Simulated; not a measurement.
# Phonon-limited resistivity of YbP (Fm-3m)

Aim: how strongly do electrons couple to phonons in YbP (Fm-3m), and what resistivity does that give?

Calculated with an electronic-structure code; DFT PBEsol, scalar-relativistic, plane waves, PAW; PAW set soft_1.

**Measured values to reproduce.**

“Thermal Properties of Heavy Fermion Compound YbP” (2001, arxiv:cond-mat/0107085) reports for YbP, by adiabatic heat pulse calorimetry (stoichiometric single crystal, nuclear part subtracted): Sommerfeld coefficient γ (electronic specific heat coefficient in the antiferromagnetic state) 120 mJ/(mol K²).

### 1. Starting point

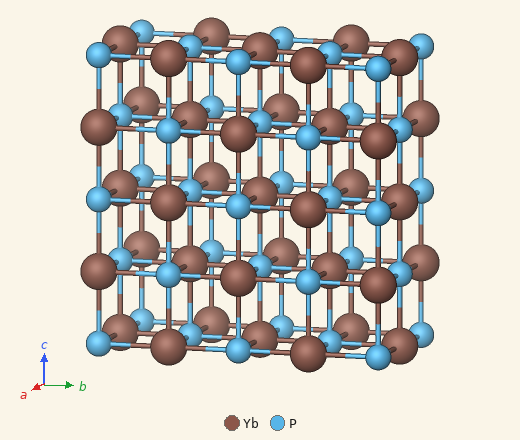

The cell as given, slightly off an axis (ytterbium brown, phosphorus blue). 1×2×2 cells are drawn. This picture shows the conventional cell, with its axes. Some periodic images of atoms are drawn too.

### 2. Relaxation

The structure is brought to rest under this functional.

The input, input.yaml:

```yaml
crystal:
  lattice:
    - [0.0, 2.77575, 2.77575]
    - [2.77575, 0.0, 2.77575]
    - [2.77575, 2.77575, 0.0]
  atoms:
    - { symbol: Yb, position: [0.5, 0.5, 0.5] }
    - { symbol: P, position: [0.0, 0.0, 0.0] }
kpoints:
  mp_grid: { grid: [10, 10, 10] }
hamiltonian:
  xc: pbesol
  pseudopotentials: { kind: paw, paw: { folder: soft_1 }, xc_functional: pbe }
scf:
  occupations: { method: gaussian, width: 0.1 }
output:
  forces: true
  stress: true
  eigenvalues: true
relax:
  adjacent_minimum: "off"
  f_tol: 0.005
  max_steps: 80
  cell: { stress_tol: 0.05 }
```

On the command line:

```sh
dft run input.yaml --threads 4 --pin off --max-ram 12288MiB --backend cpu --events-out ev --progress --plain --runs-dir out
```

Numbers of over 12 decimals in the logs are rounded to 6 here.

The program printed:

```text
Engine: dft, aarch64-unknown-linux-gnu
Pseudopotentials: kind: paw
Pseudopotential: Yb, paw, valence charge 24, recommended cutoff 420 eV (normal), soft_1/Yb.paw
Pseudopotential: P, paw, valence charge 5, recommended cutoff 420 eV (normal), soft_1/P.paw
Functional definition: PBEsol
  exchange = pbesol_x
  correlation = pbesol_c
Crystal: 2 atoms, lattice volume = 42.773 Å³
Basis set: ecut = 420 eV, 869 PW (Γ), exchange–correlation on 54×54×54 points (8 copies of the dense FFT grid, shifted against one another)
Bands: 19, of which v1, the nominal top of the filled ones, is band 15 counted from 1 (14 counted from 0)
Symmetry: 48 space group operations
Space group: Fm-3m (ITA 225), of the structure as read, at distance tolerance 3.5e-5 Å
k-points: 47 of 1000
Non-local potential: Yb, projectors of the file, l = 0: 3, l = 1: 2, l = 2: 2, l = 3: 3
Non-local potential: P, projectors of the file, l = 0: 2, l = 1: 2, l = 2: 1
PAW form: soft (Blöchl's): semilocal exchange-correlation on the pseudo side does not see the compensation charge
PAW frozen core: Yb, regenerated for the run's functional, and the local potential with it (the file was generated under x = pbe(κ = 0.804, μ = 0.219515), c = pbe(β = 0.066725))
PAW frozen core: P, regenerated for the run's functional, and the local potential with it (the file was generated under x = pbe(κ = 0.804, μ = 0.219515), c = pbe(β = 0.066725))
PAW one-centre angular grid: Yb, 590 points (default); XC on 64 Gauss nodes
PAW one-centre angular grid: P, 110 points (default); XC on 64 Gauss nodes
Initial density: superposition of atomic densities (chi_scale 0.1, normalization cell)
Initial wavefunctions: pseudopotential atomic-orbital guess
Functional: x = pbesol(κ = 0.804, μ = 0.123457), c = pbesol(β = 0.046)
SCF iter   1: F=—  HF=-14420.339664 eV  |F-HF|=—  |Δ(HF+E_count)|=         —  Δρ=1.52e-1  dr2=9.04e0  ethr=3.10e-3  ⟨swp⟩=6.9  Hψ=5451  notcnv=0
preconditioner: auto → Kerker (q_TF=auto, 2.557 Å⁻¹)  [metal: Δε(μ)=0.011 eV  Ē_g=10.389 eV  σ=0.100 eV  W_gap=0.06  n_scr=14 (ndim 8)  ℏωp=29.5 eV  f_vac=0.000  D(μ)=13.45/eV (n_scr^D=330)]
SCF iter   2: F=—  HF=-14419.543636 eV  |F-HF|=—  |Δ(HF+E_count)|=   7.96e-1  Δρ=7.07e-2  dr2=2.17e0  ethr=3.10e-3  ⟨swp⟩=3.3  Hψ=2008  notcnv=0  defer=1
SCF iter   3: F=—  HF=-14419.307477 eV  |F-HF|=—  |Δ(HF+E_count)|=   2.36e-1  Δρ=6.57e-3  dr2=9.97e-3  ethr=3.10e-3  ⟨swp⟩=3.0  Hψ=1674  notcnv=0  defer=3
SCF iter   4: F=—  HF=-14419.316721 eV  |F-HF|=—  |Δ(HF+E_count)|=   9.24e-3  Δρ=3.04e-3  dr2=3.93e-3  ethr=3.44e-5  ⟨swp⟩=3.0  Hψ=2076  notcnv=0  defer=3
SCF iter   5: F=—  HF=-14419.319849 eV  |F-HF|=—  |Δ(HF+E_count)|=   3.13e-3  Δρ=3.95e-3  dr2=5.57e-3  ethr=1.36e-5  ⟨swp⟩=2.0  Hψ=1598  notcnv=0  defer=3
SCF iter   6: F=—  HF=-14419.319588 eV  |F-HF|=—  |Δ(HF+E_count)|=   2.61e-4  Δρ=2.51e-3  dr2=2.36e-3  ethr=1.36e-5  ⟨swp⟩=1.0  Hψ=890  notcnv=0  defer=3
SCF iter   7: F=—  HF=-14419.319196 eV  |F-HF|=—  |Δ(HF+E_count)|=   3.92e-4  Δρ=5.01e-4  dr2=9.60e-5  ethr=8.14e-6  ⟨swp⟩=2.0  Hψ=1226  notcnv=0  defer=3
SCF iter   8: F=—  HF=-14419.319186 eV  |F-HF|=—  |Δ(HF+E_count)|=   9.47e-6  Δρ=1.32e-4  dr2=5.73e-6  ethr=3.31e-7  ⟨swp⟩=2.0  Hψ=1488  notcnv=0  defer=3
SCF iter   9: F=—  HF=-14419.319193 eV  |F-HF|=—  |Δ(HF+E_count)|=   7.08e-6  Δρ=4.94e-5  dr2=7.97e-7  ethr=1.98e-8  ⟨swp⟩=2.1  Hψ=1421  notcnv=0  defer=3
SCF iter  10: F=—  HF=-14419.319193 eV  |F-HF|=—  |Δ(HF+E_count)|=   9.24e-8  Δρ=8.29e-6  dr2=2.44e-8  ethr=3.45e-10  ⟨swp⟩=6.9  Hψ=5941  notcnv=0
SCF iter  11: F=-14419.319193 eV  HF=-14419.319193 eV  |F-HF|=2.48e-9  |Δ(HF+E_count)|=   2.20e-8  Δρ=1.89e-6  dr2=2.03e-9  ethr=8.41e-11  ⟨swp⟩=5.9  Hψ=4022  notcnv=0
SCF 1 converged in 11 iterations: F = -14419.319193 eV  dr2 = 2.03e-9
  greatest PAW one-centre occupation: 0.997 electrons in one spin orbital (limit 2), on the Yb atom at site 0 (counted from 0), in its partial waves of l = 0
relax step   1: F+E_penalty+E_count = -14419.31919308 eV  Δ(F+E_penalty+E_count) = +0.000e0 eV  max|allowed force component| = 1.388e-28 eV/Å  Δτ_max = 0.0000 Å  P = -1.357 GPa  Ω = 42.773 Å³  (11 SCF iters, dr2 threshold 1.00e-7 eV, accepted)
Crystal: 2 atoms, lattice volume = 41.444 Å³
Initial density: handed on by an earlier stage of this run
Initial wavefunctions: those handed on with the density
iter 1 solved again at ethr=2.93e-4 eV; its pass at ethr=3.10e-3 eV (dr2=8.49e-2 eV) is discarded
SCF iter   1: F=—  HF=-14419.329300 eV  |F-HF|=—  |Δ(HF+E_count)|=         —  Δρ=1.63e-2  dr2=8.59e-2  ethr=2.93e-4  ⟨swp⟩=1.7  Hψ=6169  notcnv=0
preconditioner: auto → Kerker (q_TF=auto, 2.571 Å⁻¹)  [metal: Δε(μ)=0.050 eV  Ē_g=10.937 eV  σ=0.100 eV  W_gap=0.27  n_scr=14 (ndim 8)  ℏωp=30.0 eV  f_vac=0.000  D(μ)=3.64/eV (n_scr^D=58)]
SCF iter   2: F=—  HF=-14419.323257 eV  |F-HF|=—  |Δ(HF+E_count)|=   6.04e-3  Δρ=7.34e-3  dr2=1.83e-2  ethr=2.93e-4  ⟨swp⟩=1.4  Hψ=976  notcnv=0
SCF iter   3: F=—  HF=-14419.321771 eV  |F-HF|=—  |Δ(HF+E_count)|=   1.49e-3  Δρ=2.79e-3  dr2=3.03e-3  ethr=6.30e-5  ⟨swp⟩=1.4  Hψ=1030  notcnv=0
SCF iter   4: F=—  HF=-14419.321567 eV  |F-HF|=—  |Δ(HF+E_count)|=   2.04e-4  Δρ=2.17e-4  dr2=1.14e-5  ethr=1.05e-5  ⟨swp⟩=1.9  Hψ=1299  notcnv=0
SCF iter   5: F=—  HF=-14419.321605 eV  |F-HF|=—  |Δ(HF+E_count)|=   3.77e-5  Δρ=7.67e-5  dr2=2.95e-6  ethr=3.94e-8  ⟨swp⟩=3.0  Hψ=1927  notcnv=0
SCF iter   6: F=—  HF=-14419.321603 eV  |F-HF|=—  |Δ(HF+E_count)|=   2.20e-6  Δρ=1.78e-5  dr2=1.21e-7  ethr=6.90e-10  ⟨swp⟩=7.9  Hψ=6735  notcnv=0
SCF iter   7: F=-14419.321603 eV  HF=-14419.321603 eV  |F-HF|=4.67e-8  |Δ(HF+E_count)|=   4.59e-8  Δρ=4.74e-6  dr2=6.22e-9  ethr=4.18e-10  ⟨swp⟩=6.2  Hψ=4382  notcnv=0
SCF 2 converged in 7 iterations: F = -14419.321603 eV  dr2 = 6.22e-9
relax step   2: F+E_penalty+E_count = -14419.32160268 eV  Δ(F+E_penalty+E_count) = -2.410e-3 eV  max|allowed force component| = 1.085e-29 eV/Å  Δτ_max = 0.0000 Å  P = +0.910 GPa  Ω = 41.444 Å³  energy of the carried Pulay correction = +3.098e-4 eV  (7 SCF iters, dr2 threshold 2.00e-7 eV, accepted)
Crystal: 2 atoms, lattice volume = 41.967 Å³
iter 1 solved again at ethr=5.92e-5 eV; its pass at ethr=3.10e-3 eV (dr2=1.72e-2 eV) is discarded
SCF iter   1: F=—  HF=-14419.324208 eV  |F-HF|=—  |Δ(HF+E_count)|=         —  Δρ=6.69e-3  dr2=1.47e-2  ethr=5.92e-5  ⟨swp⟩=2.0  Hψ=5406  notcnv=0
preconditioner: auto → Kerker (q_TF=auto, 2.565 Å⁻¹)  [metal: Δε(μ)=0.043 eV  Ē_g=11.004 eV  σ=0.100 eV  W_gap=0.24  n_scr=14 (ndim 8)  ℏωp=29.8 eV  f_vac=0.000  D(μ)=2.92/eV (n_scr^D=26)]
SCF iter   2: F=—  HF=-14419.323184 eV  |F-HF|=—  |Δ(HF+E_count)|=   1.02e-3  Δρ=2.99e-3  dr2=3.11e-3  ethr=5.08e-5  ⟨swp⟩=1.0  Hψ=896  notcnv=0
SCF iter   3: F=—  HF=-14419.322907 eV  |F-HF|=—  |Δ(HF+E_count)|=   2.76e-4  Δρ=7.85e-4  dr2=2.69e-4  ethr=1.07e-5  ⟨swp⟩=1.4  Hψ=1053  notcnv=0
SCF iter   4: F=—  HF=-14419.322897 eV  |F-HF|=—  |Δ(HF+E_count)|=   1.01e-5  Δρ=9.87e-5  dr2=2.12e-6  ethr=9.29e-7  ⟨swp⟩=2.5  Hψ=1544  notcnv=0
SCF iter   5: F=—  HF=-14419.322908 eV  |F-HF|=—  |Δ(HF+E_count)|=   1.05e-5  Δρ=4.92e-5  dr2=1.18e-6  ethr=7.32e-9  ⟨swp⟩=2.7  Hψ=1652  notcnv=0
SCF iter   6: F=-14419.322908 eV  HF=-14419.322908 eV  |F-HF|=7.21e-8  |Δ(HF+E_count)|=   2.61e-7  Δρ=5.11e-6  dr2=1.24e-8  ethr=6.90e-10  ⟨swp⟩=6.1  Hψ=5802  notcnv=0
SCF 3 converged in 6 iterations: F = -14419.322908 eV  dr2 = 1.24e-8
relax step   3: F+E_penalty+E_count = -14419.32290757 eV  Δ(F+E_penalty+E_count) = -1.305e-3 eV  max|allowed force component| = 4.228e-30 eV/Å  Δτ_max = 0.0000 Å  P = -0.027 GPa  Ω = 41.967 Å³  energy of the carried Pulay correction = +1.866e-4 eV  (6 SCF iters, dr2 threshold 2.00e-7 eV, accepted)
Initial wavefunctions: pseudopotential atomic-orbital guess (no wavefunctions were taken with the density)
iter 1 solved again at ethr=6.73e-8 eV; its pass at ethr=3.10e-3 eV (dr2=1.95e-5 eV) is discarded
SCF iter   1: F=—  HF=-14419.322697 eV  |F-HF|=—  |Δ(HF+E_count)|=         —  Δρ=1.70e-5  dr2=2.98e-8  ethr=6.73e-8  ⟨swp⟩=5.4  Hψ=9152  notcnv=0
preconditioner: auto → Kerker (q_TF=auto, 2.565 Å⁻¹)  [metal: Δε(μ)=0.044 eV  Ē_g=10.975 eV  σ=0.100 eV  W_gap=0.24  n_scr=14 (ndim 8)  ℏωp=29.8 eV  f_vac=0.000  D(μ)=3.12/eV (n_scr^D=26)]
SCF iter   2: F=—  HF=-14419.322703 eV  |F-HF|=—  |Δ(HF+E_count)|=   6.37e-6  Δρ=9.88e-6  dr2=1.43e-8  ethr=1.03e-10  ⟨swp⟩=3.4  Hψ=2204  notcnv=0
SCF iter   3: F=—  HF=-14419.322703 eV  |F-HF|=—  |Δ(HF+E_count)|=   8.04e-9  Δρ=1.58e-6  dr2=6.93e-10  ethr=4.92e-11  ⟨swp⟩=2.1  Hψ=1399  notcnv=0
SCF iter   4: F=—  HF=-14419.322703 eV  |F-HF|=—  |Δ(HF+E_count)|=  5.82e-10  Δρ=8.09e-7  dr2=3.70e-10  ethr=2.39e-12  ⟨swp⟩=2.3  Hψ=1582  notcnv=0
SCF iter   5: F=—  HF=-14419.322703 eV  |F-HF|=—  |Δ(HF+E_count)|=  5.09e-11  Δρ=9.39e-8  dr2=3.79e-12  ethr=1.28e-12  ⟨swp⟩=2.0  Hψ=1565  notcnv=0
SCF iter   6: F=-14419.322703 eV  HF=-14419.322703 eV  |F-HF|=0.00e0  |Δ(HF+E_count)|=  1.27e-11  Δρ=4.91e-8  dr2=2.34e-13  ethr=1.00e-12  ⟨swp⟩=8.9  Hψ=5836  notcnv=0
SCF 4 converged in 6 iterations: F = -14419.322703 eV  dr2 = 2.34e-13
relax step   4: F+E_penalty+E_count = -14419.32270346 eV  Δ(F+E_penalty+E_count) = +2.041e-4 eV  max|allowed force component| = 1.050e-29 eV/Å  Δτ_max = 0.0000 Å  P = -0.023 GPa  Ω = 41.967 Å³  stress off target by 2.31e-2 GPa  SCF on the basis re-selected at this cell (its energy is not comparable with the rows above)  (6 SCF iters)
basis re-selected at this cell: Δ(F+E_penalty+E_count) = +2.041e-4 eV, ΔP = +0.003 GPa vs the last step (what re-selecting the basis moved, of the pressure what is left beyond the Pulay correction that the steps carried, after the strain that the cell walked since its last selection, with what the two solves' SCF thresholds leave and, on support functions, any second-order correction that the steps lacked; it is no m [...]
SCF converged after 6 iterations
Free energy (F): -14419.322703 eV
Harris-Foulkes:  -14419.322703 eV  (|F-HF|=0.00e0)
Internal energy: -14419.307092 eV  (E = F + TS)
E sigma→0 (E₀):  -14419.314898 eV
Entropy (-TS):   -0.015612 eV (-7.806 meV/atom)
Fermi energy:    11.395789 eV
--- Per-component energies (eV) ---
  E_band       = 57.193075
  E_kinetic    = 424.295768
  E_local      = -6537.048956  (includes V_loc(G=0)·N_el)
  E_nonlocal   = 961.595146
  E_hartree    = 2834.444245
  E_xc         = -237.473012
  E_vxc        = -255.026222  (∫ρ·V_xc dr)
  E_paw        = -7928.568562  (= ΣΔE_a)
  E_vpaw       = -205.511181  (= ΣTr[D̂ρ^β])
  E_aug_tail   = 0.000010  (compensation charges beyond the density's cutoff)
  E_ewald      = -3937.725044
  E_core_change = 1.173314  (= ΣΔE_core)
  E_smearing   = -0.015612  (= −TS)
  E_closure    = -0.000000  (closes the sum)
  Σ components = -14419.322703   (vs F -14419.322703, Δ=0.00e0)
--- Forces (eV/Å), atoms counted from 1 ---
  atom   1  Yb     0.00000000    -0.00000000    -0.00000000
  atom   2  P      0.00000000    -0.00000000    -0.00000000
  max |Σ_I F_I| component: 2.11e-29 eV/Å
--- Stress (GPa, compression-positive) ---
       -0.023091      -0.000000      -0.000000
       -0.000000      -0.023091      -0.000000
       -0.000000      -0.000000      -0.023091
  P = ⅓ Tr σ = -0.0231 GPa (-0.231 kbar)
--- Band table (eV; the first three rows and the last of 47) ---
  k-point 0: bands = [... 11 lower, 11.0730, 12.9348, 12.9348, 12.9348, 14.1430, 14.1430, 14.1430, 15.1128]
  k-point 1: bands = [... 11 lower, 11.0733, 12.1224, 12.4160, 12.4160, 14.4112, 14.4112, 14.4714, 15.7884]
  k-point 2: bands = [... 11 lower, 11.0741, 11.3176, 11.6892, 11.6892, 14.7409, 14.9966, 14.9966, 17.1885]
  k-point 46: bands = [... 11 lower, 11.0111, 11.0238, 11.1066, 11.1965, 14.8016, 16.3373, 16.6823, 18.6610]
--- Relaxed structure (3 steps of the walk, 3 accepted, 1 SCFs on fresh bases) ---
  F+E_penalty+E_count = -14419.32270346 eV   max|allowed force component| = 1.050e-29 eV/Å   (the final SCF, on the basis selected at the relaxed cell)
  cell:  # Å, volume = 41.9674 Å³
    - [0, 2.758209, 2.758209]
    - [2.758209, 0, 2.758209]
    - [2.758209, 2.758209, 0]
  atoms:
    - { symbol: Yb, position: [0.5, 0.5, 0.5] }
    - { symbol: P, position: [0, 0, 0] }
```

Elapsed: 3.9 s, on 4 threads of Arm Neoverse V1, shared host; peak memory 0.48 GiB; 13 s of CPU time.

The steps of the relaxation:

```
step  energy less that of the first step (eV)  largest force component (eV/Å)  pressure (GPa)  volume (Å³)
   1                                   0.0000                          0.0000           -1.36        42.77
   2                                  -0.0024                          0.0000            0.91        41.44
   3                                  -0.0037                          0.0000           -0.03        41.97
  4*                                  -0.0035                          0.0000           -0.02        41.97
```

Relaxation steps marked * repeat the geometry before them on a plane-wave basis chosen anew for their cell, so energy and pressure can jump there.

The run keeps the 48 symmetry operations that it works with, so distortions that break them were not tested.

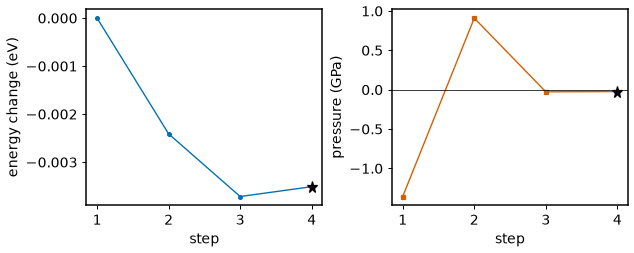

Energy and pressure along the relaxation. Stars mark steps on a basis chosen anew.

```
conventional cell, symmetrised  before  after  change
                         a (Å)   5.551  5.516  -0.6 %
                         b (Å)   5.551  5.516  -0.6 %
                         c (Å)   5.551  5.516  -0.6 %
              volume (Å³/atom)   21.39  20.98  -1.9 %
```

The relaxed structure:

```cif
data_structure
_symmetry_space_group_name_H-M 'P 1'
_symmetry_Int_Tables_number 1
_cell_length_a 3.9007
_cell_length_b 3.9007
_cell_length_c 3.9007
_cell_angle_alpha 60.000
_cell_angle_beta 60.000
_cell_angle_gamma 60.000
_cell_volume 41.97
loop_
_atom_site_label
_atom_site_type_symbol
_atom_site_fract_x
_atom_site_fract_y
_atom_site_fract_z
_atom_site_occupancy
Yb1 Yb 0.50000 0.50000 0.50000 1
P2 P 0.00000 0.00000 0.00000 1
```

This step gave:

```yaml
pressure: -0.02309 GPa
volume_per_atom: 20.98 Å³/atom
metallic_on_mesh: yes
gap_on_the_k_mesh: 0 eV
```

The largest force is now zero by symmetry and the largest stress component 0.023 GPa, small enough for phonons.

[end of part 1 of 3]

[Logs are printed without paths, hosts, clocks, repeated set-up lines and the standing remarks that a program may print on its own settings, such as how far it seeks lower states.]

[Hosts, paths, dates, database ids (printed as entryN), source tags and the programs' standing remarks are cut or masked in the printed files.]
